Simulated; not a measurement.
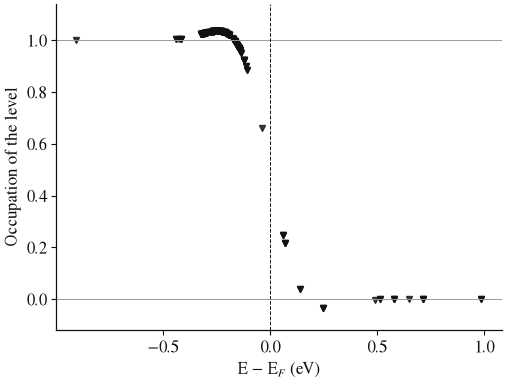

Occupations of the one-electron levels of the k mesh against their energy, from a run on Yb, space group Fm-3m, 2 atoms in the cell, with the program.

Question: Which smearing scheme was used (Fermi-Dirac, Gaussian, Methfessel-Paxton or cold), and about what width?

Answer: Methfessel-Paxton smearing with a width of 0.2 eV. The occupations overshoot on both sides, up to 1.035 below the Fermi level and down to −0.035 above it; for the first-order scheme these extremes (±0.035) lie 1.22 widths, here 0.24 eV, from the Fermi level.

Question: Is that width safe?

Answer: It is wide: energies, forces and moments pick up smearing errors, and small gaps get partly filled, so it should be reduced or extrapolated to zero width.

Cost: the run behind this (2 atoms in its input) took 19 s on one thread of Arm Neoverse N1. The host was shared, so the time is rough. The program was a development build.
